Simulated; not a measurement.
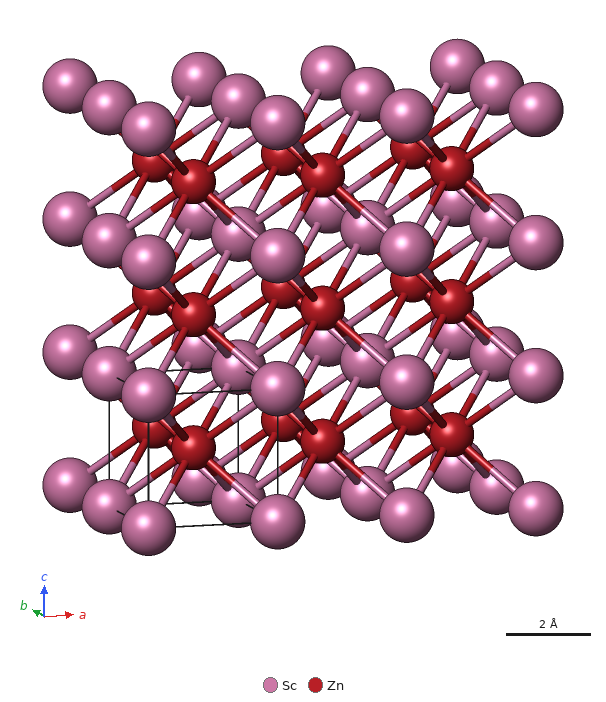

*The starting structure (ball-and-stick view of the cell of the calculation, repeated 3 × 2 × 3, seen slightly off an axis). An atom can appear more than once, as a periodic image.*

Near neighbours in the periodic cell (some may lie outside the picture): Sc has 8 Zn at 2.79 Å; Zn has 8 Sc at 2.79 Å.

**Geometry relaxation of ScZn**

- system: ScZn (Pm-3m, 2 atoms in the cell)
- method: DFT LDA, scalar-relativistic, plane waves, PAW, no spin polarisation

The structure derives from an entry of the Crystallography Open Database. It belongs to a series of runs on one base structure; here: relaxed at 10 GPa.

### Input
```yaml
crystal:
  lattice:
    - [3.2236197376, 0.0, 0.0]
    - [0.0, 3.2236197376, 0.0]
    - [0.0, 0.0, 3.2236197376]
  atoms:
    - { symbol: Sc, position: [0.0, 0.0, 0.0] }
    - { symbol: Zn, position: [0.5, 0.5, 0.5] }
basis:
  ecutwfc: 420
kpoints:
  mp_grid: { grid: [14, 14, 14] }
hamiltonian:
  xc: lda
scf:
  occupations: { method: fermi_dirac, width: 0.15 }
output:
  forces: true
  stress: true
  eigenvalues: true
relax:
  adjacent_minimum: "off"
  f_tol: 0.001
  max_steps: 60
  cell: { stress_tol: 0.02, p_target: 10.0 }
```

Machine: 1 thread of Arm Neoverse V1, 24 GiB of memory available, shared host.

Command:
```bash
dft run input.yaml --threads 1 --pin off --max-ram 3072MiB --backend cpu --events-out ev --progress --plain --runs-dir out
```

### The program's output
```
Engine: dft, aarch64-unknown-linux-gnu
Pseudopotentials: kind: paw
Pseudopotential: Sc, paw, valence charge 11, recommended cutoff 420 eV (normal), Sc.paw
Pseudopotential: Zn, paw, valence charge 12, recommended cutoff 420 eV (normal), Zn.paw
Functional definition: SPW92
  exchange = slater_x
  correlation = pw_c
Crystal: 2 atoms, lattice volume = 33.499 Å³
Basis set: ecut = 420 eV, 691 PW (Γ)
Bands: 16, of which v1, the nominal top of the filled ones, is band 12 counted from 1 (11 counted from 0)
Symmetry: 48 space group operations
Space group: Pm-3m (ITA 221), of the structure as read, at distance tolerance 3.2e-5 Å
k-points: 120 of 2744
Non-local potential: Sc, projectors of the file, l = 0: 3, l = 1: 2, l = 2: 3, l = 3: 1
Non-local potential: Zn, projectors of the file, l = 0: 2, l = 1: 2, l = 2: 3, l = 3: 1
PAW form: soft (Blöchl's): semilocal exchange-correlation on the pseudo side does not see the compensation charge
PAW frozen core: Sc, regenerated for the run's functional, and the local potential with it (the file was generated under x = pbe(κ = 0.804, μ = 0.2195149727645171), c = pbe(β = 0.06672455060314922))
PAW frozen core: Zn, regenerated for the run's functional, and the local potential with it (the file was generated under x = pbe(κ = 0.804, μ = 0.2195149727645171), c = pbe(β = 0.06672455060314922))
PAW one-centre angular grid: Sc, 590 points (default); XC on 64 Gauss nodes
PAW one-centre angular grid: Zn, 590 points (default); XC on 64 Gauss nodes
Initial density: superposition of atomic densities (neutral atoms: chi_scale 0, normalization atom), corrected by the library's trained network
Initial wavefunctions: pseudopotential atomic-orbital guess
Functional: x = slater, c = lda
SCF iter   1: F=—  HF=-5336.135854 eV  |F-HF|=—  |Δ(HF+E_count)|=         —  Δρ=5.29e-3  dr2=5.91e-3  ethr=1.77e-3  ⟨swp⟩=4.8  Hψ=8710  notcnv=0
preconditioner: auto → none  [metal: Δε(μ)=0.020 eV  Ē_g=14.500 eV  σ=0.150 eV  W_gap=0.03  n_scr=6 (ndim 8)  ℏωp=29.4 eV  f_vac=0.000  D(μ)=1.73/eV (n_scr^D=18)  sad-step TF]
SCF iter   2: F=—  HF=-5336.134378 eV  |F-HF|=—  |Δ(HF+E_count)|=   1.48e-3  Δρ=2.82e-3  dr2=1.32e-3  ethr=2.57e-5  ⟨swp⟩=1.1  Hψ=2955  notcnv=0
SCF iter   3: F=—  HF=-5336.134340 eV  |F-HF|=—  |Δ(HF+E_count)|=   3.79e-5  Δρ=6.36e-4  dr2=8.93e-5  ethr=5.72e-6  ⟨swp⟩=1.3  Hψ=2035  notcnv=0
SCF iter   4: F=—  HF=-5336.134336 eV  |F-HF|=—  |Δ(HF+E_count)|=   3.79e-6  Δρ=1.14e-4  dr2=5.54e-6  ethr=3.88e-7  ⟨swp⟩=2.0  Hψ=3236  notcnv=0
SCF iter   5: F=—  HF=-5336.134336 eV  |F-HF|=—  |Δ(HF+E_count)|=   3.51e-7  Δρ=7.14e-5  dr2=1.89e-6  ethr=2.41e-8  ⟨swp⟩=2.0  Hψ=3121  notcnv=0
SCF iter   6: F=-5336.134336 eV  HF=-5336.134336 eV  |F-HF|=9.43e-8  |Δ(HF+E_count)|=   6.32e-7  Δρ=2.04e-5  dr2=8.50e-8  ethr=4.35e-10  ⟨swp⟩=3.1  Hψ=7447  notcnv=0
SCF 1 converged in 6 iterations: F = -5336.134336 eV  dr2 = 8.50e-8
  greatest PAW one-centre occupation: 0.998 electrons in one spin orbital (limit 2), on the Sc atom at site 0 (counted from 0), in its partial waves of l = 0
relax step   1: F+E_penalty+E_count = -5336.13433575 eV  Δ(F+E_penalty+E_count) = +0.000e0 eV  max|allowed force component| = 3.224e-29 eV/Å  Δτ_max = 0.0000 Å  P = +2.994 GPa  Ω = 33.499 Å³  (6 SCF iters, dr2 threshold 1.00e-7 eV, accepted)
Crystal: 2 atoms, lattice volume = 29.916 Å³
Basis set: ecut = 420 eV, 587 PW (Γ)
Initial density: handed on by an earlier stage of this run
Initial wavefunctions: those handed on with the density
iter 1 solved again at ethr=3.63e-4 eV; its pass at ethr=3.10e-3 eV (dr2=8.34e-2 eV) is discarded
SCF iter   1: F=—  HF=-5335.942715 eV  |F-HF|=—  |Δ(HF+E_count)|=         —  Δρ=1.84e-2  dr2=8.36e-2  ethr=3.63e-4  ⟨swp⟩=1.0  Hψ=11999  notcnv=0
preconditioner: auto → none  [metal: Δε(μ)=0.016 eV  Ē_g=14.625 eV  σ=0.150 eV  W_gap=0.03  n_scr=6 (ndim 8)  ℏωp=31.1 eV  f_vac=0.000  D(μ)=1.87/eV (n_scr^D=18)]
SCF iter   2: F=—  HF=-5335.921461 eV  |F-HF|=—  |Δ(HF+E_count)|=   2.13e-2  Δρ=2.74e-3  dr2=8.00e-4  ethr=3.63e-4  ⟨swp⟩=2.0  Hψ=3222  notcnv=0
SCF iter   3: F=—  HF=-5335.918954 eV  |F-HF|=—  |Δ(HF+E_count)|=   2.51e-3  Δρ=1.75e-3  dr2=7.86e-4  ethr=3.48e-6  ⟨swp⟩=2.0  Hψ=3804  notcnv=0
SCF iter   4: F=—  HF=-5335.918725 eV  |F-HF|=—  |Δ(HF+E_count)|=   2.29e-4  Δρ=5.22e-4  dr2=7.71e-5  ethr=3.42e-6  ⟨swp⟩=2.1  Hψ=2408  notcnv=0
SCF iter   5: F=—  HF=-5335.918716 eV  |F-HF|=—  |Δ(HF+E_count)|=   8.83e-6  Δρ=7.72e-5  dr2=1.20e-6  ethr=3.35e-7  ⟨swp⟩=2.0  Hψ=2706  notcnv=0
SCF iter   6: F=-5335.918717 eV  HF=-5335.918717 eV  |F-HF|=1.79e-8  |Δ(HF+E_count)|=   1.06e-6  Δρ=7.95e-6  dr2=9.49e-9  ethr=8.70e-10  ⟨swp⟩=5.7  Hψ=8565  notcnv=0
SCF 2 converged in 6 iterations: F = -5335.918717 eV  dr2 = 9.49e-9
relax step   2: F+E_penalty+E_count = -5335.91871741 eV  Δ(F+E_penalty+E_count) = +2.156e-1 eV  max|allowed force component| = 2.136e-30 eV/Å  Δτ_max = 0.0000 Å  P = +17.663 GPa  Ω = 29.916 Å³  energy of the carried Pulay correction = +5.996e-4 eV  (6 SCF iters, dr2 threshold 2.00e-7 eV, accepted)
Crystal: 2 atoms, lattice volume = 31.686 Å³
Basis set: ecut = 420 eV, 619 PW (Γ)
iter 1 solved again at ethr=1.05e-4 eV; its pass at ethr=3.10e-3 eV (dr2=2.42e-2 eV) is discarded
SCF iter   1: F=—  HF=-5336.073409 eV  |F-HF|=—  |Δ(HF+E_count)|=         —  Δρ=9.39e-3  dr2=2.43e-2  ethr=1.05e-4  ⟨swp⟩=1.0  Hψ=10926  notcnv=0
preconditioner: auto → none  [metal: Δε(μ)=0.023 eV  Ē_g=14.789 eV  σ=0.150 eV  W_gap=0.04  n_scr=6 (ndim 8)  ℏωp=30.2 eV  f_vac=0.000  D(μ)=1.72/eV (n_scr^D=18)]
SCF iter   2: F=—  HF=-5336.071148 eV  |F-HF|=—  |Δ(HF+E_count)|=   2.26e-3  Δρ=6.89e-3  dr2=1.19e-2  ethr=1.05e-4  ⟨swp⟩=2.0  Hψ=3279  notcnv=0
SCF iter   3: F=—  HF=-5336.066183 eV  |F-HF|=—  |Δ(HF+E_count)|=   4.97e-3  Δρ=1.00e-3  dr2=2.84e-4  ethr=5.19e-5  ⟨swp⟩=2.0  Hψ=3500  notcnv=0
SCF iter   4: F=—  HF=-5336.066027 eV  |F-HF|=—  |Δ(HF+E_count)|=   1.55e-4  Δρ=2.70e-4  dr2=1.02e-5  ethr=1.24e-6  ⟨swp⟩=2.0  Hψ=2577  notcnv=0
SCF iter   5: F=—  HF=-5336.066035 eV  |F-HF|=—  |Δ(HF+E_count)|=   8.13e-6  Δρ=3.96e-5  dr2=2.62e-7  ethr=4.43e-8  ⟨swp⟩=2.0  Hψ=2818  notcnv=0
SCF iter   6: F=-5336.066036 eV  HF=-5336.066036 eV  |F-HF|=1.88e-8  |Δ(HF+E_count)|=   1.11e-6  Δρ=7.97e-6  dr2=1.78e-8  ethr=8.70e-10  ⟨swp⟩=5.1  Hψ=8231  notcnv=0
SCF 3 converged in 6 iterations: F = -5336.066036 eV  dr2 = 1.78e-8
relax step   3: F+E_penalty+E_count = -5336.06603643 eV  Δ(F+E_penalty+E_count) = -1.473e-1 eV  max|allowed force component| = 3.911e-30 eV/Å  Δτ_max = 0.0000 Å  P = +9.425 GPa  Ω = 31.686 Å³  energy of the carried Pulay correction = +2.951e-4 eV  (6 SCF iters, dr2 threshold 2.00e-7 eV, accepted)
Crystal: 2 atoms, lattice volume = 31.548 Å³
iter 1 solved again at ethr=5.03e-7 eV; its pass at ethr=3.10e-3 eV (dr2=1.16e-4 eV) is discarded
SCF iter   1: F=—  HF=-5336.057737 eV  |F-HF|=—  |Δ(HF+E_count)|=         —  Δρ=6.91e-4  dr2=1.28e-4  ethr=5.03e-7  ⟨swp⟩=2.8  Hψ=10540  notcnv=0
preconditioner: auto → none  [metal: Δε(μ)=0.024 eV  Ē_g=14.658 eV  σ=0.150 eV  W_gap=0.04  n_scr=6 (ndim 8)  ℏωp=30.3 eV  f_vac=0.000  D(μ)=1.77/eV (n_scr^D=18)]
SCF iter   2: F=—  HF=-5336.057726 eV  |F-HF|=—  |Δ(HF+E_count)|=   1.05e-5  Δρ=5.02e-4  dr2=6.26e-5  ethr=5.03e-7  ⟨swp⟩=2.0  Hψ=2859  notcnv=0
SCF iter   3: F=—  HF=-5336.057700 eV  |F-HF|=—  |Δ(HF+E_count)|=   2.67e-5  Δρ=7.48e-5  dr2=1.63e-6  ethr=2.72e-7  ⟨swp⟩=2.0  Hψ=2840  notcnv=0
SCF iter   4: F=-5336.057699 eV  HF=-5336.057699 eV  |F-HF|=4.54e-8  |Δ(HF+E_count)|=   8.37e-7  Δρ=1.28e-5  dr2=1.80e-8  ethr=8.70e-10  ⟨swp⟩=5.3  Hψ=8340  notcnv=0
SCF 4 converged in 4 iterations: F = -5336.057699 eV  dr2 = 1.80e-8
relax step   4: F+E_penalty+E_count = -5336.05769880 eV  Δ(F+E_penalty+E_count) = +8.338e-3 eV  max|allowed force component| = 1.334e-29 eV/Å  Δτ_max = 0.0000 Å  P = +9.990 GPa  Ω = 31.548 Å³  energy of the carried Pulay correction = +3.182e-4 eV  (4 SCF iters, dr2 threshold 2.00e-7 eV, accepted)
Initial wavefunctions: pseudopotential atomic-orbital guess (no wavefunctions were taken with the density)
iter 1 solved again at ethr=3.75e-8 eV; its pass at ethr=3.10e-3 eV (dr2=8.63e-6 eV) is discarded
SCF iter   1: F=—  HF=-5336.057398 eV  |F-HF|=—  |Δ(HF+E_count)|=         —  Δρ=3.91e-5  dr2=9.17e-8  ethr=3.75e-8  ⟨swp⟩=3.0  Hψ=13742  notcnv=0
preconditioner: auto → none  [metal: Δε(μ)=0.024 eV  Ē_g=14.667 eV  σ=0.150 eV  W_gap=0.04  n_scr=6 (ndim 8)  ℏωp=30.3 eV  f_vac=0.000  D(μ)=1.77/eV (n_scr^D=18)]
SCF iter   2: F=—  HF=-5336.057397 eV  |F-HF|=—  |Δ(HF+E_count)|=   5.08e-7  Δρ=3.79e-5  dr2=2.16e-7  ethr=3.99e-10  ⟨swp⟩=2.0  Hψ=2907  notcnv=0
SCF iter   3: F=—  HF=-5336.057397 eV  |F-HF|=—  |Δ(HF+E_count)|=  4.50e-10  Δρ=1.83e-5  dr2=7.29e-8  ethr=3.99e-10  ⟨swp⟩=2.0  Hψ=2857  notcnv=0
SCF iter   4: F=—  HF=-5336.057397 eV  |F-HF|=—  |Δ(HF+E_count)|=   3.42e-8  Δρ=3.98e-6  dr2=1.70e-9  ethr=3.17e-10  ⟨swp⟩=2.0  Hψ=2848  notcnv=0
SCF iter   5: F=—  HF=-5336.057397 eV  |F-HF|=—  |Δ(HF+E_count)|=  6.24e-10  Δρ=1.99e-6  dr2=2.18e-10  ethr=7.38e-12  ⟨swp⟩=2.7  Hψ=3447  notcnv=0
SCF iter   6: F=—  HF=-5336.057397 eV  |F-HF|=—  |Δ(HF+E_count)|=  4.46e-10  Δρ=4.77e-7  dr2=1.54e-11  ethr=1.00e-12  ⟨swp⟩=3.0  Hψ=2867  notcnv=0
SCF iter   7: F=-5336.057397 eV  HF=-5336.057397 eV  |F-HF|=0.00e0  |Δ(HF+E_count)|=  2.55e-11  Δρ=4.98e-8  dr2=1.63e-13  ethr=1.00e-12  ⟨swp⟩=4.8  Hψ=7204  notcnv=0
SCF 5 converged in 7 iterations: F = -5336.057397 eV  dr2 = 1.63e-13
relax step   5: F+E_penalty+E_count = -5336.05739745 eV  Δ(F+E_penalty+E_count) = +3.014e-4 eV  max|allowed force component| = 3.024e-30 eV/Å  Δτ_max = 0.0000 Å  P = +9.988 GPa  Ω = 31.548 Å³  stress off target by 1.22e-2 GPa  SCF on the basis re-selected at this cell (its energy is not comparable with the rows above)  (7 SCF iters)
```

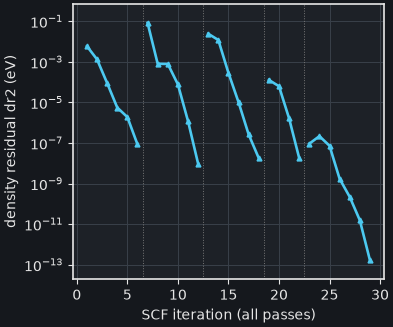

*Convergence of the self-consistent field: density residual dr2 against the SCF iteration. The dotted lines part the SCF passes of the relaxation: geometry steps, rejected trials and re-solves on a re-selected basis.*

The 5 passes take 4 to 7 iterations each, 29 in all.

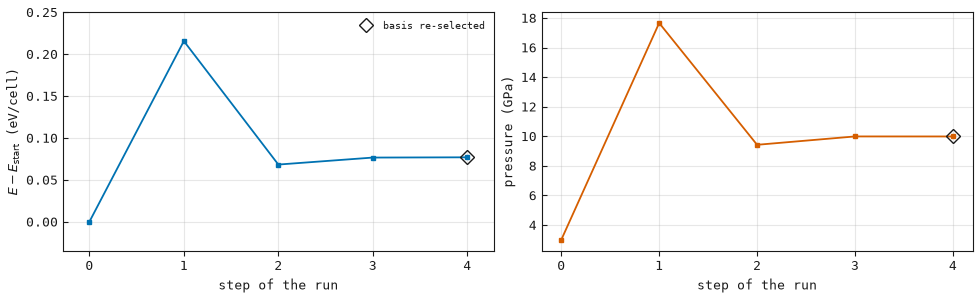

*Progress of the relaxation, step by step (the first geometry is step 0 here and step 1 in the log).*

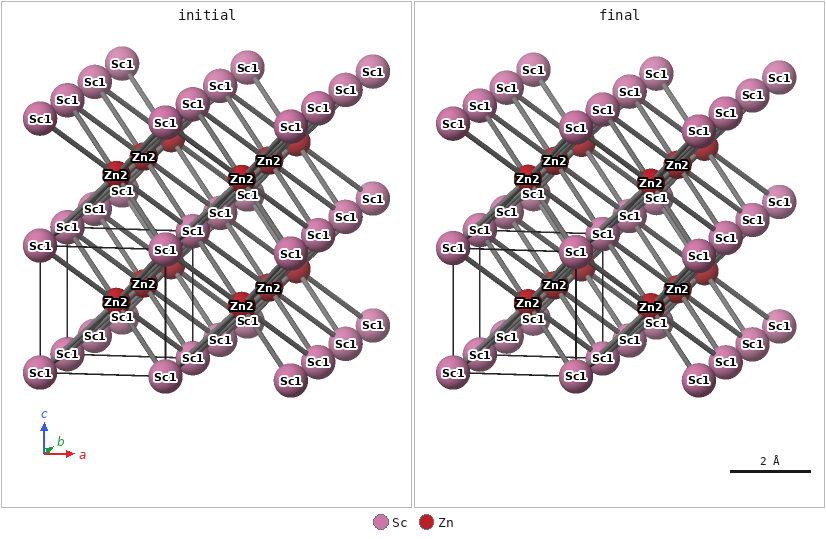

*Before (left) and after (right) the relaxation, at one scale (ball-and-stick view of the cell of the calculation, repeated 2 × 3 × 2, seen slightly off an axis).*

The atoms keep their places relative to the cell (all moves are under 0.005 Å). The drawn cell changes as follows: a = b = c 3.224 → 3.160 Å (−2.0 %); the volume changes by −5.8 %. Among the contacts that change: Sc1–Zn2 2.792 → 2.736 Å. The space group stays Pm-3m (No. 221). After 3 geometry steps the energy has risen by 76.6 meV per cell of the calculation. With the target pressure of 10 GPa, the enthalpy E + pV changes by −45.1 meV per cell of the calculation. All forces vanish by symmetry, so only the cell relaxes. Pressure: 2.99 GPa at the start and 9.99 GPa at the end. A last SCF at the same geometry on a re-selected plane-wave basis shifts the energy by +0.3 meV per cell of the calculation. (Atoms are counted from 1 in the order of the input.)

```
basis re-selected at this cell: Δ(F+E_penalty+E_count) = +3.014e-4 eV, ΔP = -0.002 GPa vs the last step (what re-selecting the basis moved, of the pressure what is left beyond the Pulay correction that the steps carried, after the strain that the cell walked since its last selection, with what the two solves' SCF thresholds leave and, on support functions, any second-order correction that the steps lacked; it is no measure of the basis error at this ecutwfc). This SCF's stress stands 1.22e-2 GPa from its target on what of the cell is left free (relax.cell.stress_tol is 2.00e-2 GPa) and its largest allowed force component is 3.02e-30 eV/Å (relax.f_tol is 1.00e-3 eV/Å): within both
SCF converged after 7 iterations
Free energy (F): -5336.057397 eV
Harris-Foulkes:  -5336.057397 eV  (|F-HF|=0.00e0)
Internal energy: -5335.931689 eV  (E = F + TS)
E sigma→0 (E₀):  -5335.994543 eV
Entropy (-TS):   -0.125708 eV (-62.854 meV/atom)
Fermi energy:    12.627826 eV
--- Per-component energies (eV) ---
  E_band       = -58.685461
  E_kinetic    = 398.265016
  E_local      = -2206.552333  (includes V_loc(G=0)·N_el)
  E_nonlocal   = 696.299908
  E_hartree    = 872.037947
  E_xc         = -242.883110
  E_vxc        = -187.358158  (∫ρ·V_xc dr)
  E_paw        = -2659.337199  (= ΣΔE_a)
  E_vpaw       = -503.415421  (= ΣTr[D̂ρ^β])
  E_aug_tail   = -0.000351  (compensation charges beyond the density's cutoff)
  E_ewald      = -2195.623631
  E_core_change = 1.862064  (= ΣΔE_core)
  E_smearing   = -0.125708  (= −TS)
  E_closure    = 0.000000  (closes the sum)
  Σ components = -5336.057397   (vs F -5336.057397, Δ=0.00e0)
--- Forces (eV/Å), atoms counted from 1 ---
  atom   1  Sc     0.00000000     0.00000000    -0.00000000
  atom   2  Zn     0.00000000     0.00000000     0.00000000
  max |Σ_I F_I| component: 6.57e-30 eV/Å
--- Stress (GPa, compression-positive) ---
        9.987765       0.000000       0.000000
        0.000000       9.987765       0.000000
        0.000000       0.000000       9.987765
  P = ⅓ Tr σ = 9.9878 GPa (99.878 kbar)
--- Band table (eV; the first three rows and the last of 120) ---
  k-point 0: bands = ["-35.9923", "-14.7956", "-14.7956", "-14.7956", "4.3224", "5.0080", "5.0080", "5.4516", "5.4516", "5.4516", "12.6999", "12.6999", "16.1966", "16.1966", "16.1966", "18.8640"]
  k-point 1: bands = ["-35.9906", "-14.8133", "-14.7941", "-14.7941", "4.4114", "5.0150", "5.0264", "5.4475", "5.4475", "5.4537", "12.6800", "12.7109", "15.9852", "15.9852", "16.1969", "18.5032"]
  k-point 2: bands = ["-35.9858", "-14.8626", "-14.7901", "-14.7901", "4.6681", "5.0346", "5.0858", "5.4361", "5.4361", "5.4597", "12.5649", "12.7424", "15.5275", "15.5275", "16.1976", "17.7620"]
  k-point 119: bands = ["-35.8925", "-15.0424", "-15.0424", "-15.0424", "5.1997", "5.1997", "5.1997", "5.7037", "5.7037", "10.5232", "10.5232", "10.5232", "13.9807", "17.1773", "17.1773", "18.7632"]
--- Relaxed structure (4 steps of the walk, 4 accepted, 1 SCFs on fresh bases) ---
  F+E_penalty+E_count = -5336.05739745 eV   max|allowed force component| = 3.024e-30 eV/Å   (the final SCF, on the basis selected at the relaxed cell)
  cell:  # Å, volume = 31.5482 Å³
    - [3.15979140385137, 3.691365726742202e-34, 1.0432120532097526e-33]
    - [3.691365726742202e-34, 3.15979140385137, -1.283953296258157e-34]
    - [1.0432120532097526e-33, -1.283953296258157e-34, 3.15979140385137]
  atoms:
    - { symbol: Sc, position: [5.411849828053944e-38, -6.223367483470006e-37, -8.043058733543795e-87] }
    - { symbol: Zn, position: [0.5, 0.5, 0.5] }
```

### Trajectory as extended XYZ (Å, eV, eV/Å), 5 frames, from step=1 to step=5
```
2
Lattice="3.2236 0.0000 0.0000 0.0000 3.2236 0.0000 0.0000 0.0000 3.2236" Properties=species:S:1:pos:R:3:forces:R:3 step=1 energy=-5336.13434 pressure_GPa=2.99
Sc    0.0000    0.0000    0.0000    0.0000   0.0000   0.0000
Zn    1.6118    1.6118    1.6118    0.0000   0.0000   0.0000
2
Lattice="3.1043 0.0000 0.0000 0.0000 3.1043 0.0000 0.0000 0.0000 3.1043" Properties=species:S:1:pos:R:3:forces:R:3 step=2 energy=-5335.91872 pressure_GPa=17.66
Sc    0.0000    0.0000    0.0000    0.0000   0.0000   0.0000
Zn    1.5522    1.5522    1.5522    0.0000   0.0000   0.0000
2
Lattice="3.1644 0.0000 0.0000 0.0000 3.1644 0.0000 0.0000 0.0000 3.1644" Properties=species:S:1:pos:R:3:forces:R:3 step=3 energy=-5336.06604 pressure_GPa=9.42
Sc    0.0000    0.0000    0.0000    0.0000   0.0000   0.0000
Zn    1.5822    1.5822    1.5822    0.0000   0.0000   0.0000
2
Lattice="3.1598 0.0000 0.0000 0.0000 3.1598 0.0000 0.0000 0.0000 3.1598" Properties=species:S:1:pos:R:3:forces:R:3 step=4 energy=-5336.05770 pressure_GPa=9.99
Sc    0.0000    0.0000    0.0000    0.0000   0.0000   0.0000
Zn    1.5799    1.5799    1.5799    0.0000   0.0000   0.0000
2
Lattice="3.1598 0.0000 0.0000 0.0000 3.1598 0.0000 0.0000 0.0000 3.1598" Properties=species:S:1:pos:R:3:forces:R:3 step=5 energy=-5336.05740 pressure_GPa=9.99
Sc    0.0000    0.0000    0.0000    0.0000   0.0000   0.0000
Zn    1.5799    1.5799    1.5799    0.0000   0.0000   0.0000
```

### Results in brief

| quantity | value |
| --- | --- |
| outcome | converged |
| space group (tolerance 0.01 Å) | Pm-3m (221) |
| electrons treated | 23 |
| free energy | −5336.0574 eV |
| Fermi energy | 12.628 eV |
| gap on the k-point mesh | none (metallic) |
| pressure | 9.99 GPa |
| final volume | 31.55 Å³ |
| largest force (length of the vector) at the end | under 0.001 eV/Å |
| final cell | a = 3.160 Å, b = 3.160 Å, c = 3.160 Å, α = 90.00°, β = 90.00°, γ = 90.00° |
| wall time | 21 s |
| peak memory | 0.36 GiB |

### Remarks

Results for this metal are sensitive to the k-point mesh. The cell was relaxed to the target pressure of the input; what is minimised is then the enthalpy E + pV.
